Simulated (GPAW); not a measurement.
# Monolayer T-MgI2: surface electronic structure, part 2 of 2

How far below the vacuum do the levels of monolayer T-MgI2 lie, and where along the normal do they sit? Spin–orbit coupling is left out of the bands unless a step names it.

GPAW 26.7.0; DFT, PBEsol, PAW datasets of GPAW, plane waves, scalar-relativistic.

So far, gap on the k-mesh (eV): step 2 (relaxation) 3.64.

**3. Bands by layer**

The main run: bands along the zone's path, the DOS and the planar potential.

Contents of run.py:

```python
import json
import numpy as np
from ase import Atoms
from ase.parallel import paropen
from gpaw import GPAW, PW, FermiDirac, Mixer, MixerDif, setup_paths

setup_paths.insert(0, '.')
atoms = Atoms(['I', 'Mg', 'I'],
              cell=[[4.14, 0.0, 0.0], [-2.07, 3.585345, 0.0], [0.0, 0.0, 18.44]],
              scaled_positions=[[0.333333, 0.666667, 0.59033], [0.0, 0.0, 0.5], [0.666667, 0.333333, 0.40967]],
              pbc=(True, True, True))
params = dict(mode=PW(420),
              xc='PBEsol',
              kpts={'size': (6, 6, 1), 'gamma': True},
              occupations=FermiDirac(0.02),
              nbands=-8,
              maxiter=200,
              txt='gs.txt',
              mixer=Mixer(0.05, 8, 80))
atoms.calc = calc = GPAW(**params)
atoms.get_potential_energy()
ef = calc.get_fermi_level()
nk, ns = len(calc.get_ibz_k_points()), calc.get_number_of_spins()
out = dict(free=atoms.get_potential_energy(force_consistent=True), ef=ef, nel=calc.get_number_of_electrons(), cell=atoms.cell[:], frac=atoms.get_scaled_positions(wrap=False),
           eig=[[calc.get_eigenvalues(k, s) for k in range(nk)] for s in range(ns)], forces=atoms.get_forces(apply_constraint=False))
out['v'] = calc.get_electrostatic_potential().mean(axis=(0, 1))
out['site_potential'] = calc.get_atomic_electrostatic_potentials()
dos = calc.dos(shift_fermi_level=False)
e = ef + np.arange(-30, 12, 0.05)
out['e'], out['dos'] = e - ef, dos.raw_dos(e, width=0.12)
kpts = [[0.333333, 0.333333, 0.0], [0.316667, 0.316667, 0.0], [0.3, 0.3, 0.0], [0.283333, 0.283333, 0.0], ..., [0.35, 0.3, 0.0]]  # list cut here
bands = calc.fixed_density(kpts=kpts, symmetry='off', txt='bands.txt', convergence={'bands': -2})
out['band_e'] = [[bands.get_eigenvalues(k, s) for k in range(len(kpts))] for s in range(ns)]
bands.write('bands.gpw', mode='all')
with paropen('out.json', 'w') as f:
    json.dump(out, f, default=lambda a: a.tolist())
```

Command:

```bash
gpaw-setup -f PBEsol I > setup.log
gpaw-setup -f PBEsol Mg > setup.log
OMP_NUM_THREADS=1 mpirun -n 4 gpaw python run.py > run.log
```

Numbers of over 12 decimals in the logs are rounded to 6 here.

Log:

```text
__  _  _
 | _ |_)|_||  |
 |__||  | ||/\| - 26.7.0

units:  Angstrom and eV
cores:  4
OpenMP: True

Versions:

Paths:

Git-hashes:

OMP_NUM_THREADS: 1

Environment variables:
  GPAW_CPUPY:          False
  GPAW_DEBUG:          False
  GPAW_MPI_BACKEND:    cgpaw
  GPAW_MPI_OPTIONS:    None
  GPAW_NO_C_EXTENSION: False
  GPAW_NO_GPU_MPI:     False
  GPAW_TRACE:          False
  GPAW_USE_GPUS:       False

Input parameters:
  mode=PW(ecut=420.0),
  kpts=MonkhorstPack(size=(6, 6, 1), gamma=True),
  maxiter=200,
  mixer=Pulay(name='pulay', nmaxold=8, beta=0.05, weight=80, sigma=0.015, g_ss=None),
  nbands=-8,
  occupations=Occupations(name='fermi-dirac', width=0.02, fixmagmom=False),
  xc=XC(name='PBEsol')

Diagonalizing LCAO Hamiltonian
Converting LCAO to pw mode

         I

       Mg

             I

Atoms  # Å, Bohr magnetons
|   | symbol |         x |        y |         z |    initial magnetic moments |
|---|--------|-----------|----------|-----------|-----------------------------|
| 0 |      I | -0.000002 | 2.390231 | 10.885685 | ( 0.0000,  0.0000,  0.0000) |
| 1 |     Mg |  0.000000 | 0.000000 |  9.220000 | ( 0.0000,  0.0000,  0.0000) |
| 2 |      I |  2.070002 | 1.195114 |  7.554315 | ( 0.0000,  0.0000,  0.0000) |

Unit cell  # Å
| periodic |         x |        y |         z |   lengths |     angles |
|----------|-----------|----------|-----------|-----------|------------|
|      yes |  4.140000 | 0.000000 |  0.000000 |  4.140000 |  90.000000 |
|      yes | -2.070000 | 3.585345 |  0.000000 |  4.140000 |  90.000000 |
|      yes |  0.000000 | 0.000000 | 18.440000 | 18.440000 | 120.000001 |

Number of symmetries: 2
Symmetry operations  # r_c * U_cc + t_c -> r_c
|   | kind |            matrix            |
|---|------|------------------------------|
| 0 |  E   |  1, 0, 0,  0, 1, 0,  0, 0, 1 |
| 1 |  i   | -1, 0, 0,  0,-1, 0,  0, 0,-1 |

BZ-sampling:
  Number of BZ points: 36
  Number of IBZ points: 20

  Monkhorst-Pack size: [6, 6, 1]
  Monkhorst-Pack shift: [0.083333, 0.083333, 0.0]

K-points  # in reciprocal-cell coordinates
|     |                                coordinates |     weight |
|-----|--------------------------------------------|------------|
|   0 | (  0.00000000,   0.00000000,   0.00000000) | 0.02777778 |
|   1 | (  0.00000000,   0.16666667,   0.00000000) | 0.05555556 |
|   2 | (  0.00000000,   0.33333333,   0.00000000) | 0.05555556 |
|   3 | (  0.00000000,   0.50000000,   0.00000000) | 0.02777778 |
|   4 | (  0.16666667,  -0.33333333,   0.00000000) | 0.05555556 |
|   5 | (  0.16666667,  -0.16666667,   0.00000000) | 0.05555556 |
|   6 | (  0.16666667,   0.00000000,   0.00000000) | 0.05555556 |
|   7 | (  0.16666667,   0.16666667,   0.00000000) | 0.05555556 |
|   8 | (  0.16666667,   0.33333333,   0.00000000) | 0.05555556 |
|   9 | (  0.16666667,   0.50000000,   0.00000000) | 0.05555556 |
| ... |                                            |            |
|  19 | (  0.50000000,   0.50000000,   0.00000000) | 0.02777778 |

Plane wave coefficients: 5378
Cutoff: 420.0 eV

Spin-components: 1 (collinear spins)
Bands:           20
Projectors:      15
Spin-degeneracy: 2
Datatype:        complex128

  Storage: CPU
  Wave functions: 33_721_600 bytes (8_430_400 per core)
  Projectors: 37_093_760 bytes (9_273_440 per core)

Parallelization:
  kpt:    4
  domain: 1
  band:   1

Density:
  Valence electrons: 24.0
  Components: 1
  Grid points: [20 20 90]
  Charge: 0.0  # |e|

Potential:
  Grid points: [20 20 90]

species:
  I:
    name:    Iodine
    Z:       53.0
    valence: 7
    core:    46
    charge:  0.0  # [|e|]
    compensation charges:
      type: gauss
      rc: 0.37  # [Å]
      lmax: 2
    cutoffs:
      filter: 2.06  # [Å]
      core: 2.90  # [Å]
    projectors
    | kind |    occ | energy [eV] | rcut [Å] |
    |------|--------|-------------|----------|
    |   5s |  2.000 |     -17.423 |    1.164 |
    |   5p |  5.000 |      -7.100 |    1.164 |
    |    s |        |       9.788 |    1.164 |
    |    p |        |      20.112 |    1.164 |
    |    d |        |       0.000 |    1.164 |

    Using partial waves for I as LCAO basis

  Mg:
    name:    Magnesium
    Z:       12.0
    valence: 10
    core:    2
    charge:  0.0  # [|e|]
    compensation charges:
      type: gauss
      rc: 0.33  # [Å]
      lmax: 2
    cutoffs:
      filter: 1.86  # [Å]
      core: 0.54  # [Å]
    projectors
    | kind |    occ | energy [eV] | rcut [Å] |
    |------|--------|-------------|----------|
    |   2s |  2.000 |     -79.588 |    1.090 |
    |   3s |  2.000 |      -4.679 |    1.090 |
    |   2p |  6.000 |     -46.550 |    1.085 |
    |   3p |  0.000 |      -1.306 |    1.085 |
    |    d |        |       0.000 |    1.037 |

    Using partial waves for Mg as LCAO basis

Reference energy: -392357.685898  # eV

eigensolver:
  PPCG
  Converge bands: occupied
  niter=2

density mixing:
  Pulay-Mixer
  Linear mixing parameters: 0.05
  Old densities: 8
  Fourier metric: weight=80, sigma=0.015

occupation numbers:
  Fermi-Dirac:
    width: 0.0200  # eV

poisson solver:
  ecut: 3360.0  # eV

xc functional:
  name: PBEsol with 2 nearest neighbor stencil

Initialization done in: 1.978 s

convergence criteria:
- Maximum [total energy] change in last 3 cyles: 0.0005 eV / valence electron
- Maximum integral of absolute [dens]ity change: 0.0001 electrons / valence electron
- Maximum integral of absolute [eigenst]ate change: 4e-08 eV^2 / valence electron
maximum number of iterations: 200

SCF iterations
|iter     |     time |      energy | eigst |  dens |
|---------|----------|-------------|-------|-------|
|iter:   1|       0s |   -8.539659 | -0.42 |       |
|iter:   2|       0s |   -8.524269 | -1.89 | -1.39 |
|iter:   3|       0s |   -8.442857 | -1.99 | -1.42 |
|iter:   4|       1s |   -8.441405 | -2.65 | -1.69 |
|iter:   5|       1s |   -8.440191c| -2.84 | -1.81 |
|iter:   6|       2s |   -8.440129c| -3.47 | -2.15 |
|iter:   7|       2s |   -8.439695c| -3.85 | -2.60 |
|iter:   8|       2s |   -8.439703c| -4.41 | -3.22 |
|iter:   9|       3s |   -8.439697c| -4.87 | -3.48 |
|iter:  10|       3s |   -8.439697c| -5.30 | -3.99 |
|iter:  11|       4s |   -8.439697c| -5.69 | -4.12c|
|iter:  12|       4s |   -8.439697c| -6.07 | -4.84c|
|iter:  13|       4s |   -8.439697c| -6.41 | -4.82c|
|iter:  14|       5s |   -8.439697c| -6.79 | -5.49c|
|iter:  15|       5s |   -8.439697c| -7.16 | -5.75c|
|iter:  16|       6s |   -8.439697c| -7.63c| -6.04c|

Converged in 16 steps
SCF loop duration: 6.224 s (0.389 s/step)
Energy contributions relative to reference atoms: (reference = -392357.685898)

Energy contributions:
  Kinetic:          11.661073
  Coulomb:         -10.564239
  Zero:             -0.072483
  External:          0.000000
  Xc:               -9.464048
  Entropy:          -0.000000
  Spinorbit:         0.000000
  ----------------------------
  Free energy:      -8.439697
  Extrapolated:     -8.439697

dipole moment: (-2.971751, -5.147223, 0.000162)  # |e|*Ang

Fermi level: -0.893
Eigenvalues  # (at kpt = [0.000, 0.000, 0.000])
| band index |      eig [eV] | occ [0-2] |
|------------|---------------|-----------|
|          0 |       -78.035 |     2.000 |
|        ... |               |           |
|          4 |       -15.099 |     2.000 |
|          5 |       -14.552 |     2.000 |
|          6 |        -6.226 |     2.000 |
|          7 |        -3.854 |     2.000 |
|          8 |        -3.457 |     2.000 |
|          9 |        -3.457 |     2.000 |
|         10 |        -3.170 |     2.000 |
|         11 |        -3.170 |     2.000 |
|         12 |         0.906 |     0.000 |
|         13 |         1.672 |     0.000 |
|         14 |         2.892 |     0.000 |
|         15 |         3.003 |     0.000 |
|         16 |         3.581 |     0.000 |
|         17 |         3.581 |     0.000 |
|         18 |         3.872 |     0.000 |
|         19 |         5.159 |     0.000 |

Gap: 3.644 eV
Transition (v -> c):
  (s=0, k=0, n=11, [0.00, 0.00, 0.00]) -> (s=0, k=3, n=12, [0.00, 0.50, 0.00])
Direct/indirect transitions are different
Direct gap: 4.076 eV
Transition at: (s=0, k=0, n=11, [0.00, 0.00, 0.00])

Forces  # eV/Ang
|        x |        y |        z |
|----------|----------|----------|
|  0.00000 | -0.00000 | -0.00081 |  # I    0
|  0.00000 |  0.00000 |  0.00000 |  # Mg   1
| -0.00000 |  0.00000 |  0.00081 |  # I    2

Force computation time: 0.047  # s
```

The job ended after 21 s (4 MPI ranks of AMD EPYC 9R14 (Zen 4), shared host; 83 s of CPU time).

This step gave:

| Quantity | Value |
| --- | --- |
| Fermi energy | -0.8926 eV |

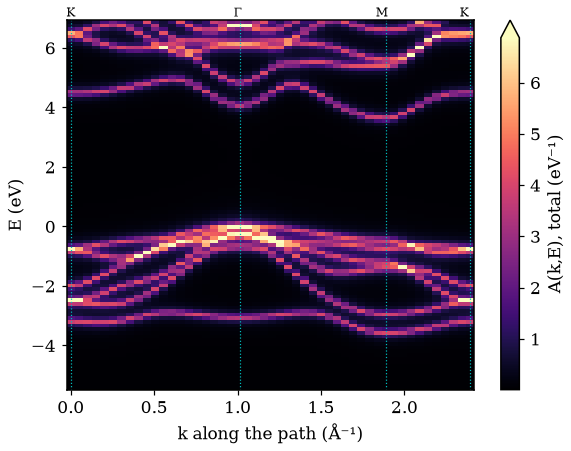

A(k,E), total over k along the path and E. Zero: valence-band maximum.

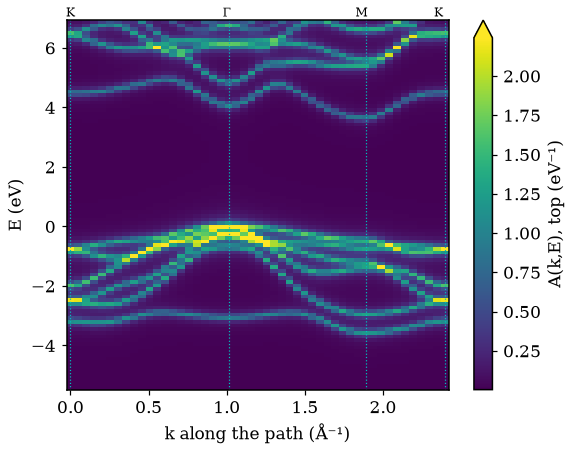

A(k,E), top over k along the path and E. Zero: valence-band maximum.

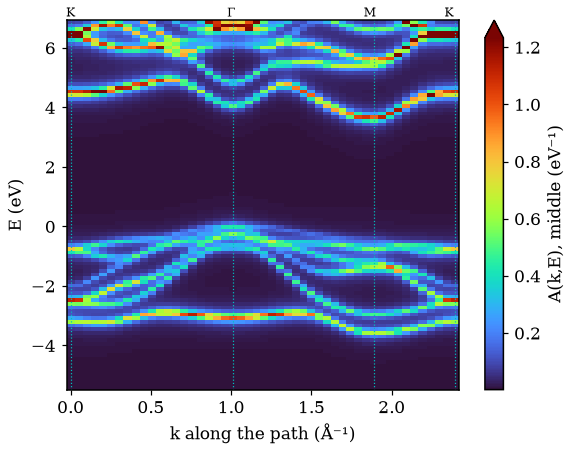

A(k,E), middle over k along the path and E. Zero: valence-band maximum.

Peaks of A(k,E) at the labelled points: for each region the eleven nearest the zero at most, each over 6 % of that point's highest, and the highest may be left out; weight and spread sum the levels within three half widths or 0.3 eV, so near peaks share levels. Peaks of the spectral function, the first 40 of 74 rows:

| point | weight on | E (eV) | A (1/eV) | weight near the peak | rms spread of levels (eV) |
| --- | --- | --- | --- | --- | --- |
| K | total | -3.18 | 4.111 | 1 | 0 |
| K | total | -2.5 | 8.121 | 2 | 0 |
| K | total | -1.98 | 4.215 | 1 | 0 |
| K | total | -0.78 | 7.996 | 2 | 0 |
| K | total | 4.5 | 3.976 | 1 | 0 |
| K | total | 6.46 | 7.95 | 2 | 0 |
| K | top | -3.18 | 1.188 | 0.288 | 0 |
| K | top | -2.5 | 2.516 | 0.618 | 0 |
| K | top | -1.98 | 1.609 | 0.386 | 0 |
| K | top | -0.78 | 2.643 | 0.661 | 0 |
| K | top | 4.5 | 0.992 | 0.249 | 0 |
| K | top | 6.46 | 2.172 | 0.546 | 0 |
| K | middle | -3.18 | 0.658 | 0.161 | 0 |
| K | middle | -2.5 | 1.287 | 0.32 | 0 |
| K | middle | -1.98 | 0.149 | 0.028 | 0 |
| K | middle | -0.78 | 0.931 | 0.233 | 0 |
| K | middle | 4.5 | 1.377 | 0.347 | 0 |
| K | middle | 6.46 | 2.296 | 0.579 | 0 |
| Γ | total | -3.06 | 3.972 | 1 | 0 |
| Γ | total | -0.68 | 4.406 | 1 | 0 |
| Γ | total | -0.28 | 8.688 | 4 | 0.143 |
| Γ | total | 0 | 8.595 | 4 | 0.143 |
| Γ | total | 4.08 | 4.047 | 1 | 0 |
| Γ | total | 4.84 | 4.059 | 1 | 0 |
| Γ | total | 6.08 | 5.611 | 2 | 0.056 |
| Γ | total | 6.16 | 5.639 | 2 | 0.056 |
| Γ | total | 6.76 | 8.052 | 2 | 0 |
| Γ | top | -3.06 | 1.051 | 0.264 | 0 |
| Γ | top | -0.68 | 1.387 | 0.309 | 0 |
| Γ | top | -0.28 | 3.136 | 1.481 | 0.143 |
| Γ | top | 0 | 3.248 | 1.481 | 0.143 |
| Γ | top | 4.08 | 1.2 | 0.296 | 0 |
| Γ | top | 4.84 | 1.228 | 0.303 | 0 |
| Γ | top | 6.16 | 1.783 | 0.595 | 0.055 |
| Γ | top | 6.76 | 1.544 | 0.379 | 0 |
| Γ | middle | -3.06 | 1.136 | 0.287 | 0 |
| Γ | middle | -0.68 | 0.45 | 0.106 | 0 |
| Γ | middle | -0.28 | 0.628 | 0.244 | 0.14 |
| Γ | middle | 0 | 0.438 | 0.244 | 0.14 |
| Γ | middle | 4.08 | 0.586 | 0.145 | 0 |

From the valence-band maximum. Table of planar mean, electrostatic potential by z:

| z (Å) | planar mean, electrostatic potential (eV) |
| --- | --- |
| 0 | 6.42 |
| 2 | 6.42 |
| 4 | 6.42 |
| 6 | 5.89 |
| 8 | -6.46 |
| 10 | -0.779 |
| 12 | 4.46 |
| 14 | 6.41 |
| 16 | 6.42 |
| 18 | 6.42 |

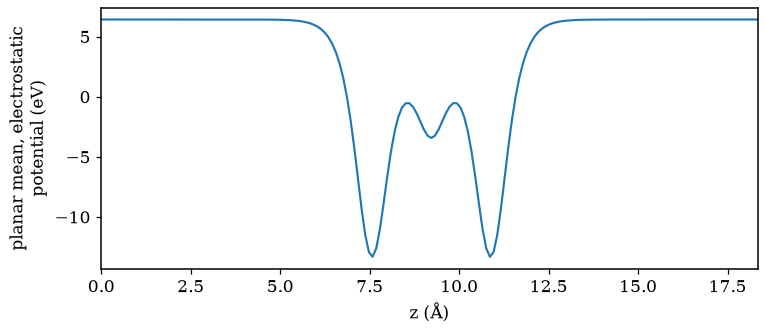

Planar mean, electrostatic potential, plotted against z.

The DOS has structure finer than the step of the table below, so its rows give means over 1 eV, whole bins alone (the curve runs from -13.2 to 6.73 eV). Peaks (eV: height): -11.2: 8.85, -3.0: 4.16, -1.9: 3.52, -1.5: 5.21, -0.6: 9.00, 5.4: 3.79, 6.0: 7.13.

The DOS by E, zero at the valence-band maximum; means over each step:

```
E (eV)  DOS (states/eV/cell)
   -12                 0.759
   -11                  3.24
   -10                     0
    -9                     0
    -8                     0
    -7                     0
    -6                     0
    -5                     0
    -4                 0.152
    -3                  3.01
    -2                  2.11
    -1                  5.05
     0                  1.68
     1                     0
     2                     0
     3                0.0133
     4                  1.22
     5                  1.41
     6                  3.58
```

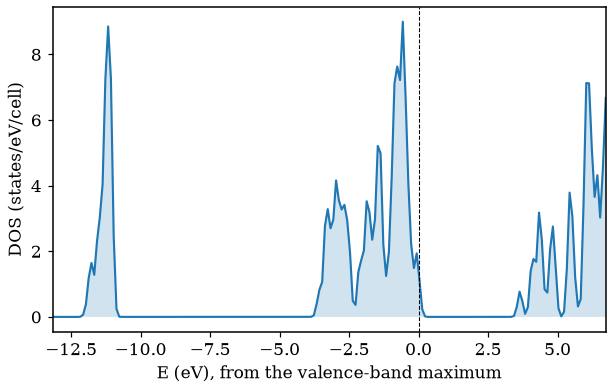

DOS, plotted against E.

Electrostatic potential energy averaged over the atom's compensation charge by atom:

| atom | electrostatic potential energy averaged over the atom's compensation charge (eV) |
| --- | --- |
| I1 | -142 |
| Mg2 | -58 |
| I3 | -142 |

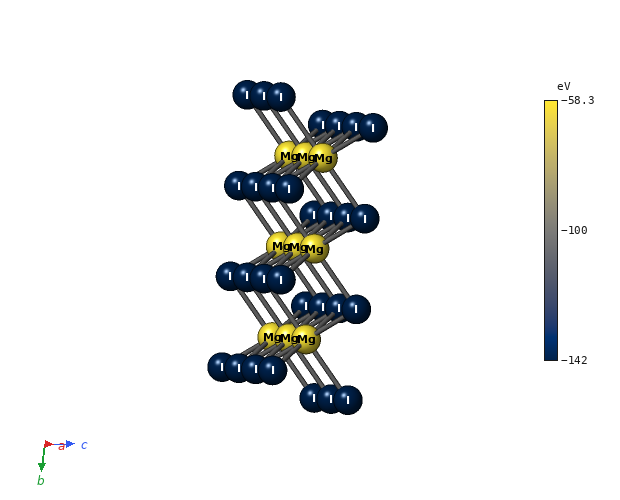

Atoms coloured by electrostatic potential energy averaged over the atom's compensation charge. 2×2×1 cells are drawn. Some periodic images of atoms are drawn too.

States with weight above 0.08 nearest the zero at K of the zone, within the window kept, -3.6 to 6.9 eV (levels that the program groups as degenerate share a row):

```
E (eV)  weight, total  weight, top  weight, middle
 -3.19           1.00         0.29            0.16
 -2.50           2.00         0.62            0.32
 -1.98           1.00         0.39            0.03
 -0.78           2.00         0.66            0.23
  4.49           1.00         0.25            0.35
  6.45           2.00         0.55            0.58
```

States with weight above 0.08 nearest the zero at Γ of the zone, within the window kept, -3.6 to 6.9 eV (levels that the program groups as degenerate share a row):

```csv
E (eV),"weight, total","weight, top","weight, middle"
-3.06,1.00,0.26,0.29
-0.68,1.00,0.31,0.11
-0.29,2.00,0.72,0.15
0.00,2.00,0.76,0.10
4.08,1.00,0.30,0.14
4.84,1.00,0.30,0.12
6.06,1.00,0.24,0.03
6.17,1.00,0.35,0.03
6.75,2.00,0.38,0.67
```

States with weight above 0.08 nearest the zero at M of the zone, within the window kept, -3.6 to 6.9 eV (levels that the program groups as degenerate share a row):

| E (eV) | weight, total | weight, top | weight, middle |
| --- | --- | --- | --- |
| -3.57 | 1.00 | 0.29 | 0.16 |
| -2.95 | 1.00 | 0.33 | 0.12 |
| -1.40 | 1.00 | 0.31 | 0.16 |
| -1.20 | 1.00 | 0.33 | 0.11 |
| -0.73 | 1.00 | 0.31 | 0.14 |
| -0.47 | 1.00 | 0.39 | 0.03 |
| 3.64 | 1.00 | 0.23 | 0.28 |
| 5.41 | 1.00 | 0.31 | 0.13 |
| 5.60 | 1.00 | 0.29 | 0.23 |
| 6.60 | 1.00 | 0.35 | 0.13 |

The largest force component on a free atom is 0.001 eV/Å, so the atoms are at rest for these settings too.

**4. What came out**

```yaml
ionisation_potential: 6.42 eV
electron_affinity_kohn_sham: 2.77 eV
```

What this shows: The valence top of monolayer T-MgI2 lies 6.42 eV below the vacuum and the lowest empty level 2.77 eV. The gap on the path is indirect, from Γ to M. The in-plane lattice is the parent's, not this functional's own, and band edges are sensitive to such strain. Spin–orbit coupling is left out, which matters for the heavy atoms here. The affinity uses the Kohn–Sham gap, which is too small, so the true affinity is lower and the true ionisation potential usually higher.

[Logs are printed without paths, hosts, clocks, repeated set-up lines and the standing remarks that a program may print on its own settings, such as how far it seeks lower states.]

[Hosts, paths, dates, database ids (printed as entryN), source tags and the programs' standing remarks are cut or masked in the printed files.]

[Maps of the electrostatic potential energy from the unnamed code leave out the sawtooth potential of an applied field or a dipole correction, so their vacuum need not be flat; work functions include it.]
